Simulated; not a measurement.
## Run report: Ag, single-point calculation

- system: Ag (slab, 8 atoms in the cell)
- method: DFT, PBEsol, plane waves, PAW, Ueff = 6 eV on Ag d, no spin polarisation

The structure derives from an entry of the Crystallography Open Database. Figures and captions count atoms from 1; the log counts them from 0 in places.

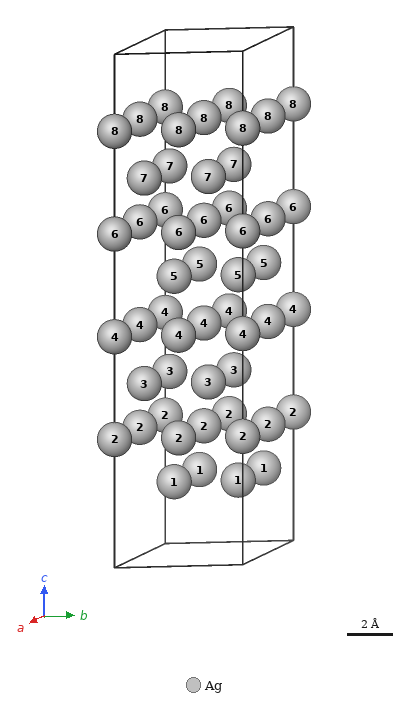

Figure 1. The input geometry (spheres-only view of the 2 × 2 repeat of the cell, with the vacuum cut short, seen slightly off an axis; atoms are numbered from 1 in the order of the input). An atom can appear more than once, as a periodic image.

### Input file
```yaml
crystal:
  lattice:
    - [2.8709531701, 0.0, 0.0]
    - [-1.435476585, 2.4863183784, 0.0]
    - [0.0, 0.0, 31.3416030314]
  atoms:
    - { symbol: Ag, position: [0.3333333333, 0.6666666667, 0.2392985449] }
    - { symbol: Ag, position: [0.0, 0.0, 0.3137846749] }
    - { symbol: Ag, position: [0.6666666667, 0.3333333333, 0.388270805] }
    - { symbol: Ag, position: [0.0, 0.0, 0.462756935] }
    - { symbol: Ag, position: [0.3333333333, 0.6666666667, 0.537243065] }
    - { symbol: Ag, position: [0.0, 0.0, 0.611729195] }
    - { symbol: Ag, position: [0.6666666667, 0.3333333333, 0.6862153251] }
    - { symbol: Ag, position: [0.0, 0.0, 0.7607014551] }
basis:
  ecutwfc: "400 eV"
kpoints:
  mp_grid: { grid: [15, 15, 1] }
hamiltonian:
  xc: pbesol
  hubbard: { sites: [{ species: Ag, l: d, u_eff: 6.0 }], double_counting: fll }
scf:
  occupations: { method: gaussian, width: 0.1 }
output:
  forces: true
  eigenvalues: true
  stress: true
efield:
  axis: 3
  dipole_correction: true
  ramp_width: 0.04
```

Machine: 2 threads of Intel Xeon @ 2.90GHz (Ice Lake), 32 GiB of memory available, shared host.

Launch command:
```bash
dft run input.yaml --threads 2 --pin off --max-ram 5120MiB --backend cpu --events-out ev --progress --plain --runs-dir out
```

### What the program printed
```
Warning: basis.ecutwfc = 400 eV is below the records' recommended 420 eV, and the density's cutoff is lower with it unless basis.ecutrho_ratio is high enough to keep the records' density cutoff: compare with a run at a higher cutoff
Ag: projections on atomic orbitals take those of the free atom [Ar 3d10] 4s2 4p6 4d10 5s1, of charge +0.00 (hamiltonian.pseudopotentials.projection_atoms); the dataset's partial waves leave at most 1.2e-5 of an orbital's norm unspanned inside its sphere
Engine: dft, x86_64-unknown-linux-gnu
Pseudopotentials: kind: paw
Pseudopotential: Ag, paw, valence charge 19, recommended cutoff 420 eV (normal), Ag.paw
Functional definition: PBEsol
  exchange = pbesol_x
  correlation = pbesol_c
Crystal: 8 atoms, lattice volume = 223.720 Å³
Basis set: ecut = 400 eV, 4111 PW (Γ), exchange–correlation on 40×40×432 points (8 copies of the dense FFT grid, shifted against one another)
Bands: 92, of which v1, the nominal top of the filled ones, is band 76 counted from 1 (75 counted from 0)
Symmetry: 6 space group operations
Space group: P3m1 (ITA 156), of the structure as read, at distance tolerance 6.1e-5 Å
k-points: 27 of 225 (time reversal used)
Non-local potential: Ag, projectors of the file, l = 0: 3, l = 1: 2, l = 2: 2, l = 3: 1
PAW form: soft (Blöchl's): semilocal exchange-correlation on the pseudo side does not see the compensation charge
PAW frozen core: Ag, regenerated for the run's functional, and the local potential with it (the file was generated under x = pbe(κ = 0.804, μ = 0.2195149727645171), c = pbe(β = 0.06672455060314922))
PAW one-centre angular grid: Ag, 590 points (default); XC on 64 Gauss nodes
Initial density: superposition of atomic densities (neutral atoms: chi_scale 0, normalization atom)
Initial wavefunctions: pseudopotential atomic-orbital guess
Functional: x = pbesol(κ = 0.804, μ = 0.12345679012345678), c = pbesol(β = 0.046)
iter 1 solved again at ethr=2.89e-3 eV; its pass at ethr=3.10e-3 eV (dr2=4.39e0 eV) is discarded
SCF iter   1: F=—  HF=-60175.880596 eV  |F-HF|=—  |Δ(HF+E_count)|=         —  Δρ=4.15e-2  dr2=4.42e0  ethr=2.89e-3  p=0.000 e·Å  D=6.37e-13 V/Å  ΔV_dip=-0.00 eV  dr2_dipole=2.14e-4  V_vac-E_F(+/−)=5.20/5.20 eV  ⟨swp⟩=2.6  Hψ=12311  notcnv=0
efield: sawtooth ramp at fractional position 0.9800 (placed from the atoms, in the widest stretch of the axis that holds none; the zero of the levels goes with the place), width 0.0400; the density the first Hamiltonian is built on has a dipole p = 0.000 e·Å; the dipole correction subtracts the counter field D = 6.37e-13 V/Å, which shifts the + side's vacuum level by -0.00 eV against the − side's; the planar-averaged density in the ramp window peaks in size at 1.3e-6 e/Å³
preconditioner: auto → LDOS  [metal: Δε(μ)=0.012 eV  Ē_g=12.371 eV  σ=0.100 eV  W_gap=0.07  n_scr=42 (ndim 8)  ℏωp=23.3 eV  f_vac=0.384  D(μ)=3.38/eV (n_scr^D=16)  β→1.0]
SCF iter   2: F=—  HF=-60175.120900 eV  |F-HF|=—  |Δ(HF+E_count)|=   7.60e-1  Δρ=3.27e-2  dr2=1.96e0  ethr=2.89e-3  p=0.000 e·Å  D=1.32e-4 V/Å  ΔV_dip=-0.00 eV  dr2_dipole=9.58e-7  V_vac-E_F(+/−)=5.32/5.32 eV  ⟨swp⟩=2.9  Hψ=4910  notcnv=0  defer=1
SCF iter   3: F=—  HF=-60174.582799 eV  |F-HF|=—  |Δ(HF+E_count)|=   5.38e-1  Δρ=3.30e-3  dr2=2.98e-2  ethr=1.29e-3  p=0.000 e·Å  D=1.52e-4 V/Å  ΔV_dip=-0.00 eV  dr2_dipole=1.14e-5  V_vac-E_F(+/−)=4.85/4.86 eV  ⟨swp⟩=2.0  Hψ=4577  notcnv=0  defer=238
SCF iter   4: F=—  HF=-60174.578349 eV  |F-HF|=—  |Δ(HF+E_count)|=   4.45e-3  Δρ=1.55e-3  dr2=5.69e-3  ethr=1.96e-5  p=0.000 e·Å  D=5.99e-5 V/Å  ΔV_dip=-0.00 eV  dr2_dipole=1.32e-6  V_vac-E_F(+/−)=4.79/4.80 eV  ⟨swp⟩=2.7  Hψ=4439  notcnv=0  defer=238
SCF iter   5: F=—  HF=-60174.577237 eV  |F-HF|=—  |Δ(HF+E_count)|=   1.11e-3  Δρ=4.36e-4  dr2=6.02e-4  ethr=3.74e-6  p=0.000 e·Å  D=6.98e-5 V/Å  ΔV_dip=-0.00 eV  dr2_dipole=2.35e-6  V_vac-E_F(+/−)=4.76/4.76 eV  ⟨swp⟩=2.0  Hψ=4154  notcnv=0  defer=238
SCF iter   6: F=—  HF=-60174.577170 eV  |F-HF|=—  |Δ(HF+E_count)|=   6.68e-5  Δρ=8.54e-5  dr2=3.35e-5  ethr=3.96e-7  p=0.000 e·Å  D=6.42e-5 V/Å  ΔV_dip=-0.00 eV  dr2_dipole=1.26e-7  V_vac-E_F(+/−)=4.74/4.74 eV  ⟨swp⟩=2.8  Hψ=4417  notcnv=0  defer=238
SCF iter   7: F=—  HF=-60174.577455 eV  |F-HF|=—  |Δ(HF+E_count)|=   2.85e-4  Δρ=3.43e-5  dr2=2.56e-6  ethr=2.20e-8  p=0.000 e·Å  D=5.72e-5 V/Å  ΔV_dip=-0.00 eV  dr2_dipole=5.52e-9  V_vac-E_F(+/−)=4.73/4.74 eV  ⟨swp⟩=2.0  Hψ=3402  notcnv=0  defer=238
SCF iter   8: F=—  HF=-60174.577455 eV  |F-HF|=—  |Δ(HF+E_count)|=   2.42e-7  Δρ=9.92e-6  dr2=4.79e-7  ethr=1.69e-9  p=0.000 e·Å  D=5.53e-5 V/Å  ΔV_dip=-0.00 eV  dr2_dipole=2.41e-9  V_vac-E_F(+/−)=4.73/4.73 eV  ⟨swp⟩=2.1  Hψ=3949  notcnv=0  defer=238
SCF iter   9: F=-60174.577455 eV  HF=-60174.577455 eV  |F-HF|=1.01e-8  |Δ(HF+E_count)|=   5.33e-9  Δρ=1.95e-6  dr2=1.05e-8  ethr=6.58e-11  p=0.000 e·Å  D=5.35e-5 V/Å  ΔV_dip=-0.00 eV  dr2_dipole=1.59e-11  V_vac-E_F(+/−)=4.73/4.73 eV  ⟨swp⟩=13.8  Hψ=12742  notcnv=0
SCF 1 converged in 9 iterations: F = -60174.577455 eV  dr2 = 1.05e-8
  greatest PAW one-centre occupation: 1.001 electrons in one spin orbital (limit 2), on the Ag atom at site 4 (counted from 0), in its partial waves of l = 0
```

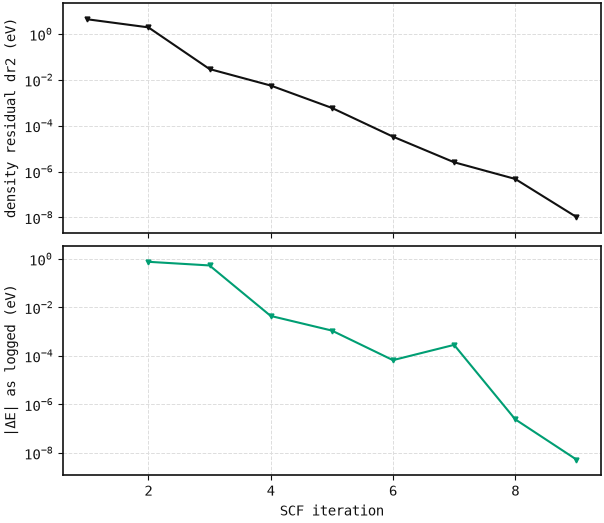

Figure 2. Convergence of the self-consistent field: density residual dr2 and size of the energy change against the SCF iteration. The residual falls at every step.

```
SCF converged after 9 iterations
Free energy (F): -60174.577455 eV
Harris-Foulkes:  -60174.577455 eV  (|F-HF|=1.01e-8)
Internal energy: -60174.566252 eV  (E = F + TS)
E sigma→0 (E₀):  -60174.571853 eV
Entropy (-TS):   -0.011203 eV (-1.400 meV/atom)
Fermi energy:    8.525739 eV
Dipole field:    D = 0.000048 V/Å  (p = 0.000060 e·Å, saw-weighted, corrected)
Work function:   Φ+ = 4.7310 eV   Φ− = 4.7324 eV
Levels:          The Fermi level and band energies are counted from a zero that moves with the ramp; work functions are not
--- Per-component energies (eV) ---
  E_band       = -3364.957044
  E_kinetic    = 4233.174559
  E_local      = -271568.091991  (includes V_loc(G=0)·N_el)
  E_nonlocal   = 669.464786
  E_hartree    = 134357.888445
  E_xc         = -1468.876297
  E_vxc        = -1874.061402  (∫ρ·V_xc dr)
  E_hubbard    = 1.928277  (on-site DFT+U / exact-exchange correction)
  E_vhub       = -234.198016  (the Hubbard potential's part of the band-sum identity)
  E_paw        = -30687.377912  (= ΣΔE_a)
  E_vpaw       = -3306.990022  (= ΣTr[D̂ρ^β])
  E_aug_tail   = 0.002245  (compensation charges beyond the density's cutoff)
  E_efield     = 0.000000  (sawtooth field / dipole correction)
  E_vefield    = 0.000000  (∫n·V_field dr)
  E_ewald      = 104284.739723
  E_core_change = 2.581912  (= ΣΔE_core)
  E_smearing   = -0.011203  (= −TS)
  E_closure    = -0.000000  (closes the sum)
  Σ components = -60174.577455   (vs F -60174.577455, Δ=0.00e0)
--- Forces (eV/Å), atoms counted from 1 ---
  atom   1  Ag     0.00000000     0.00000000    -0.13652148
  atom   2  Ag    -0.00000000     0.00000000    -0.03731005
  atom   3  Ag    -0.00000000    -0.00000000    -0.03582181
  atom   4  Ag     0.00000000     0.00000000    -0.00181848
  atom   5  Ag    -0.00000000     0.00000000     0.00064567
  atom   6  Ag    -0.00000000    -0.00000000     0.03723318
  atom   7  Ag     0.00000000    -0.00000000     0.02402379
  atom   8  Ag     0.00000000     0.00000000     0.14956823
  max |Σ_I F_I| component: 9.57e-7 eV/Å
--- Stress (GPa, compression-positive) ---
        0.719465      -0.000000       0.000000
        0.000000       0.719465      -0.000000
        0.000000      -0.000000       2.116415
  P = ⅓ Tr σ = 1.1851 GPa (11.851 kbar)
--- Band table (eV; the first three rows and the last of 27) ---
  k-point 0: bands = ["-82.8025", "-82.7995", "-82.7857", "-82.7821", "-82.7624", "-82.7578", "-82.5343", "-82.5333", "-46.3880", "-46.3759", "-46.3343", "-46.2956", "-46.2596", "-46.2596", "-46.2573", "-46.2573", "-46.2555", "-46.2384", "-46.2384", "-46.2353", "-46.2353", "-46.2171", "-46.2171", "-46.2131", "-46.2039", "-46.2039", "-46.0485", "-46.0478", "-45.9900", "-45.9900", "-45.9887", "-45.9887", "-0.1900", "-0.0722", "0.1459", "0.4041", "0.6644", "0.8367", "0.8908", "0.9827", "1.1899", "1.1899", "1.2147", "1.2147", "1.2282", "1.2362", "1.2362", "1.3030", "1.3030", "1.3780", "1.3780", "1.3945", "1.4179", "1.4179", "1.6025", "1.6025", "1.6229", "1.6229", "2.0163", "2.1303", "2.1303", "2.2361", "2.2361", "2.3630", "2.3630", "2.5327", "2.5327", "2.7608", "2.7608", "2.9069", "2.9094", "2.9094", "3.0206", "3.0206", "3.0936", "3.0936", "4.0124", "5.2950", "6.7124", "8.2403", "8.6981", "12.8357", "12.9385", "13.7107", "14.1254", "15.5498", "15.7454", "17.7781", "17.8508", "20.2422", "20.3151", "22.7343"]
  k-point 1: bands = ["-82.8018", "-82.7988", "-82.7850", "-82.7814", "-82.7617", "-82.7570", "-82.5336", "-82.5326", "-46.3862", "-46.3746", "-46.3339", "-46.2966", "-46.2667", "-46.2636", "-46.2613", "-46.2590", "-46.2555", "-46.2444", "-46.2408", "-46.2399", "-46.2369", "-46.2235", "-46.2187", "-46.2126", "-46.2092", "-46.2051", "-46.0481", "-46.0474", "-45.9961", "-45.9948", "-45.9915", "-45.9903", "-0.1235", "-0.0056", "0.2117", "0.4687", "0.7279", "0.9403", "0.9579", "1.0602", "1.1421", "1.1611", "1.1808", "1.2240", "1.2517", "1.2690", "1.2786", "1.3011", "1.3396", "1.3583", "1.3735", "1.4383", "1.4543", "1.4759", "1.5744", "1.5939", "1.6594", "1.6819", "1.8785", "2.0477", "2.0907", "2.2156", "2.2323", "2.2727", "2.3598", "2.4931", "2.5318", "2.5528", "2.7584", "2.7679", "2.7975", "2.9032", "2.9137", "3.0279", "3.1019", "3.3038", "4.3052", "5.5566", "6.9643", "8.4625", "8.9819", "12.9010", "13.0425", "13.8066", "14.2169", "15.6431", "15.8426", "17.8719", "17.9503", "20.3399", "20.4155", "22.8396"]
  k-point 2: bands = ["-82.7999", "-82.7969", "-82.7830", "-82.7795", "-82.7599", "-82.7549", "-82.5316", "-82.5306", "-46.3809", "-46.3707", "-46.3332", "-46.3018", "-46.2845", "-46.2785", "-46.2661", "-46.2639", "-46.2629", "-46.2603", "-46.2535", "-46.2443", "-46.2413", "-46.2386", "-46.2232", "-46.2229", "-46.2140", "-46.2087", "-46.0469", "-46.0462", "-46.0132", "-46.0119", "-45.9959", "-45.9946", "0.0404", "0.1549", "0.3606", "0.5957", "0.8187", "0.9229", "0.9698", "0.9931", "1.0623", "1.1024", "1.1742", "1.2266", "1.2788", "1.3165", "1.4003", "1.4044", "1.4280", "1.4716", "1.4807", "1.5045", "1.6047", "1.6142", "1.6447", "1.6615", "1.7045", "1.7996", "1.8432", "1.8692", "2.0431", "2.0582", "2.1461", "2.1943", "2.2476", "2.3124", "2.3523", "2.4070", "2.5281", "2.6009", "2.7517", "2.9228", "3.0455", "3.0471", "3.1240", "3.8411", "4.9008", "6.1619", "7.5765", "9.0549", "9.7386", "13.1001", "13.3546", "14.1050", "14.4933", "15.9280", "16.1342", "18.1529", "18.2469", "20.6262", "20.7112", "22.4704"]
  k-point 26: bands = ["-82.7871", "-82.7840", "-82.7708", "-82.7670", "-82.7460", "-82.7445", "-82.5191", "-82.5180", "-46.3701", "-46.3698", "-46.3679", "-46.3665", "-46.3610", "-46.3596", "-46.3439", "-46.3354", "-46.3340", "-46.3325", "-46.3129", "-46.3084", "-46.2998", "-46.2913", "-46.2752", "-46.2654", "-46.2503", "-46.2453", "-46.0898", "-46.0886", "-46.0873", "-46.0861", "-46.0367", "-46.0359", "0.1480", "0.1598", "0.2304", "0.4038", "0.4325", "0.5202", "0.6083", "0.6138", "0.6321", "0.7656", "0.8359", "0.8692", "0.8993", "0.9144", "0.9809", "1.2549", "1.3340", "1.3464", "1.3538", "1.4221", "1.4224", "1.7418", "1.7488", "1.7509", "1.7903", "1.9990", "2.0169", "2.0435", "2.3366", "2.3893", "2.4527", "2.5596", "2.8410", "2.9088", "2.9357", "3.0019", "3.0077", "3.0612", "3.0772", "3.0845", "11.9210", "11.9618", "11.9687", "12.1580", "12.2545", "12.3716", "12.5425", "12.8113", "12.9787", "13.1509", "13.3966", "13.7321", "14.6580", "14.7027", "14.7219", "15.3700", "15.4959", "15.7033", "16.1636", "16.5817"]
Occupation matrices written to [file]
```

### Summary

- outcome: converged
- electrons treated: 152
- free energy: −60174.5775 eV
- Fermi energy: 8.526 eV
- gap on the k-point mesh: none (metallic)
- largest force (length of the vector): 0.150 eV/Å
- wall time: 24 s (CPU time 47 s)
- peak memory: 0.87 GiB

### Remarks

Settings chosen away from the usual ones: basis.ecutwfc set to 400 eV (from 420); hamiltonian.hubbard set to {"sites": [{"species": "Ag", "l": "d", "u_eff": 6.0}], "double_counting": "fll"}; kpoints.mp_grid.grid set to [15, 15, 1] (from [12, 12, 1]). These settings are looser than, or depart from, a standard set-up, so the numbers are not reference values for this system. The program warns: the cutoff is below the recommended one.
